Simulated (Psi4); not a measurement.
# B3LYP/6-31G(d) (spherical functions) run of C2H5Br (SMILES CCBr)

What is the vertical ionisation energy of C2H5Br at B3LYP/6-31G* (spherical functions)? 

The calculation is run with Psi4 1.11.

**Experimental background.**

NIST CCCBDB quotes, for the gas: dipole moment 2.03 D.

The results are compared with them further down.

## Step 1: The molecule

The species is C2H5Br (8 atoms), meant as a singlet with charge 0. SMILES: `CCBr`. Geometry: relaxed at PBE0-D4/def2-TZVP.

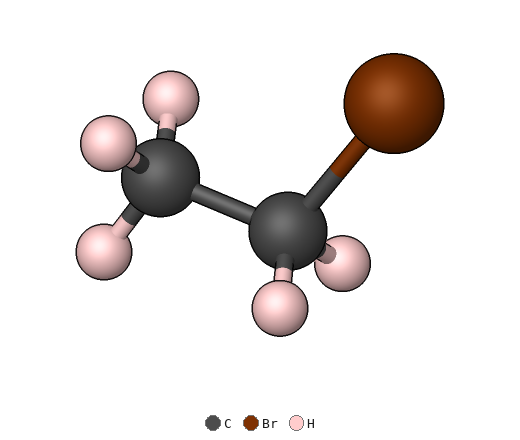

Viewed from a chosen angle; carbon dark grey, bromine brown, hydrogen pink.

## Step 2: A single-point energy at B3LYP/6-31G(d) (spherical functions)

job.py

```python
import psi4

psi4.set_memory('1600 MB')
psi4.set_num_threads(1)
psi4.set_output_file('output.dat', False)

geom = psi4.geometry("""
0 1
C     -0.81088148     1.11512739    -0.62134195
C      0.45920345    -1.20791294     0.42046406
Br     3.76905876    -0.42216482     1.83756968
H     -2.65733288     0.59790935    -1.39707452
H      0.30783639     1.96607106    -2.12915442
H     -1.10133239     2.53091020     0.84848703
H      0.81031456    -2.62728623    -1.02517642
H     -0.60263366    -2.06093531     1.96077983
units bohr
symmetry c1
no_reorient
no_com
""")

options = {'basis': '6-31G*', 'puream': True, 'e_convergence': 1e-09, 'd_convergence': 1e-08, 'scf_type': 'pk', 'dft_radial_points': 99, 'dft_spherical_points': 590}
psi4.set_options(options)

e, wfn = psi4.energy("b3lyp", molecule=geom, return_wfn=True)
psi4.oeprop(wfn, "WIBERG_LOWDIN_INDICES", "QUADRUPOLE", "DIPOLE")
print(f'b3lyp energy: {e:.10f} Eh')
for k, v in sorted(psi4.core.scalar_variables().items()):
    print(f'{k:45s} {v:18.10f}')
```

Command:

```bash
$ python job.py
```

output.dat (excerpt; [...] marks lines left out):

```text
[...]
  Running in c1 symmetry.
[...]
  Nuclear repulsion =  164.590838577800611
[...]
  Multiplicity = 1
[...]
  Nalpha       = 26
  Nbeta        = 26
[...]
    Number of basis functions: 70
[...]
   @RKS iter   1: -2652.66728591302081   -1.44329e+00   2.18555e-02 DIIS/ADIIS
[...]
   @RKS iter  11: -2653.10221866866823   -4.09273e-12   2.90457e-09 DIIS
[...]
    Orbital Energies [Eh]
    ---------------------
    Doubly Occupied:
       1A   -482.801987     2A    -62.497636     3A    -56.316908
       4A    -56.313335     5A    -56.313323     6A    -10.236881
       7A    -10.186123     8A     -8.694480     9A     -6.524202
      10A     -6.511698    11A     -6.511621    12A     -2.618207
      13A     -2.614645    14A     -2.614582    15A     -2.604694
      16A     -2.604694    17A     -0.822835    18A     -0.731968
      19A     -0.620783    20A     -0.477340    21A     -0.446754
      22A     -0.407820    23A     -0.377031    24A     -0.355386
      25A     -0.274810    26A     -0.273746
[...]
  @RKS Final Energy: -2653.10221866866823
   => Energetics <=
    Nuclear Repulsion Energy =            164.5908385778006107
    One-Electron Energy =               -4014.9685940937265514
    Two-Electron Energy =                1281.0109163504193930
    DFT Exchange-Correlation Energy =     -83.7353795031618375
    Empirical Dispersion Energy =           0.0000000000000000
    VV10 Nonlocal Energy =                  0.0000000000000000
    Total Energy =                      -2653.1022186686682289
[...]
 Multipole Moments:
 ------------------------------------------------------------------------------------
     Multipole            Electronic (a.u.)      Nuclear  (a.u.)        Total (a.u.)
 ------------------------------------------------------------------------------------
 L = 1.  Multiply by 2.5417464519 to convert [e a0] to [Debye]
 Dipole X            :       -127.3604493          126.5638404           -0.7966089
 Dipole Y            :         14.8096246          -14.9258129           -0.1161883
 Dipole Z            :        -61.7224559           61.3675330           -0.3549229
 Magnitude           :                                                    0.8798044
 L = 2.  Multiply by 1.3450342976 to convert [e a0^2] to [Debye ang]
 Quadrupole XX       :       -537.9875996          511.8024086          -26.1851910
 Quadrupole XY       :         69.6036641          -69.1021527            0.5015114
[...]
```

Standard output:

```text
b3lyp energy: -2653.1022186687 Eh
CURRENT ENERGY                                  -2653.1022186687
CURRENT REFERENCE ENERGY                        -2653.1022186687
DD SOLVATION ENERGY                                 0.0000000000
DFT FUNCTIONAL TOTAL ENERGY                     -2653.1022186687
DFT TOTAL ENERGY                                -2653.1022186687
DFT VV10 ENERGY                                     0.0000000000
DFT XC ENERGY                                     -83.7353795032
GRID ELECTRONS ALPHA                               25.9999988563
GRID ELECTRONS BETA                                25.9999988563
GRID ELECTRONS TOTAL                               51.9999977126
NUCLEAR REPULSION ENERGY                          164.5908385778
ONE-ELECTRON ENERGY                             -4014.9685940937
PCM POLARIZATION ENERGY                             0.0000000000
PE ENERGY                                           0.0000000000
SCF ITERATION ENERGY                            -2653.1022186687
SCF ITERATIONS                                     11.0000000000
SCF TOTAL ENERGY                                -2653.1022186687
TWO-ELECTRON ENERGY                              1281.0109163504
XC GRID RADIAL POINTS                              99.0000000000
XC GRID SPHERICAL POINTS                          590.0000000000
XC GRID TOTAL POINTS                           439426.0000000000
```

It took 9.9 s on 1 thread of AMD EPYC 9R14 (Zen 4), shared host; peak memory 0.98 GiB.

## Step 3: The doublet cation, same level

input.inp

```
memory 1.6 GB

molecule {
  1 2
  C     -0.81088148     1.11512739    -0.62134195
  C      0.45920345    -1.20791294     0.42046406
  Br     3.76905876    -0.42216482     1.83756968
  H     -2.65733288     0.59790935    -1.39707452
  H      0.30783639     1.96607106    -2.12915442
  H     -1.10133239     2.53091020     0.84848703
  H      0.81031456    -2.62728623    -1.02517642
  H     -0.60263366    -2.06093531     1.96077983
  units bohr
  symmetry c1
  no_reorient
  no_com
}

set {
  basis                6-31G*
  reference            uks
  puream               true
  e_convergence        1e-09
  d_convergence        1e-08
  scf_type             pk
  dft_radial_points    99
  dft_spherical_points 590
  maxiter              200
}

E, wfn = energy("b3lyp", return_wfn=True)
oeprop(wfn, "MULLIKEN_CHARGES", "DIPOLE", "MAYER_INDICES", title="B3LYP")
print_variables()
```

Command:

```bash
$ psi4 -i input.inp -o input.out -n 1
```

input.out (excerpt; [...] marks lines left out):

```text
[...]
  Running in c1 symmetry.
[...]
  Nuclear repulsion =  164.590838577800611
[...]
  Multiplicity = 2
[...]
  Nalpha       = 26
  Nbeta        = 25
[...]
    Number of basis functions: 70
[...]
   @UKS iter   1: -2652.36918840786257   -1.14519e+00   2.06660e-02 ADIIS/DIIS
[...]
   @UKS iter  22: -2652.72222617704620   -2.74213e-10   5.11713e-09 DIIS
[...]
   @S^2 Observed:                7.520380074E-01
[...]
  @UKS Final Energy: -2652.72222617704620
   => Energetics <=
    Nuclear Repulsion Energy =            164.5908385778006107
    One-Electron Energy =               -3999.6950416194085847
    Two-Electron Energy =                1265.8524605630871065
    DFT Exchange-Correlation Energy =     -83.4704836985251291
    Empirical Dispersion Energy =           0.0000000000000000
    VV10 Nonlocal Energy =                  0.0000000000000000
    Total Energy =                      -2652.7222261770461955
[...]
 Multipole Moments:
 ------------------------------------------------------------------------------------
     Multipole            Electronic (a.u.)      Nuclear  (a.u.)        Total (a.u.)
 ------------------------------------------------------------------------------------
 L = 1.  Multiply by 2.5417464519 to convert [e a0] to [Debye]
 Dipole X            :       -124.8041482          126.5638404            1.7596923
 Dipole Y            :         14.3484010          -14.9258129           -0.5774120
 Dipole Z            :        -60.4518297           61.3675330            0.9157032
 Magnitude           :                                                    2.0660188
[...]
  Mulliken Charges: (a.u.)
   Center  Symbol    Alpha    Beta     Spin     Total
       1     C     3.24081  3.24040  0.00041 -0.48120
       2     C     3.21146  3.20687  0.00459 -0.41833
       3    BR    17.64623 16.76116  0.88506  0.59261
       4     H     0.37569  0.37767 -0.00198  0.24665
       5     H     0.39149  0.38212  0.00937  0.22639
       6     H     0.39154  0.38213  0.00940  0.22633
       7     H     0.37148  0.32466  0.04682  0.30385
       8     H     0.37131  0.32499  0.04632  0.30369
   Total alpha = 26.00000, Total beta = 25.00000, Total charge =  1.00000
[...]
```

Run time: 25 s. Hardware: 1 thread of AMD EPYC 9R14 (Zen 4), shared host; peak memory 0.98 GiB.

## Step 4: Outcome

Level: B3LYP/6-31G* (spherical functions).

```
                                          quantity           value
                      singlet C2H5Br: total energy  -2653.10222 Eh
                     singlet C2H5Br: dipole moment          2.24 D
                       singlet C2H5Br: HOMO energy        -7.45 eV
                       singlet C2H5Br: LUMO energy         0.12 eV
                     singlet C2H5Br: HOMO–LUMO gap         7.56 eV
                      doublet cation: total energy  -2652.72223 Eh
doublet cation: HOMO energy (highest over α and β)       -14.99 eV
 doublet cation: LUMO energy (lowest over α and β)       -13.18 eV
                              doublet cation: ⟨S²⟩           0.752
vertical ionisation energy (to the doublet cation)       10.340 eV
```

In words: Removing an electron at fixed nuclei costs 10.34 eV (998 kJ/mol). The negative HOMO energy of the first species, 7.45 eV, lies 2.89 eV below that difference. At B3LYP/6-31G*: The measured dipole moment is 2.03 D (NIST CCCBDB); the computed value is 0.21 D (10 %) too high.
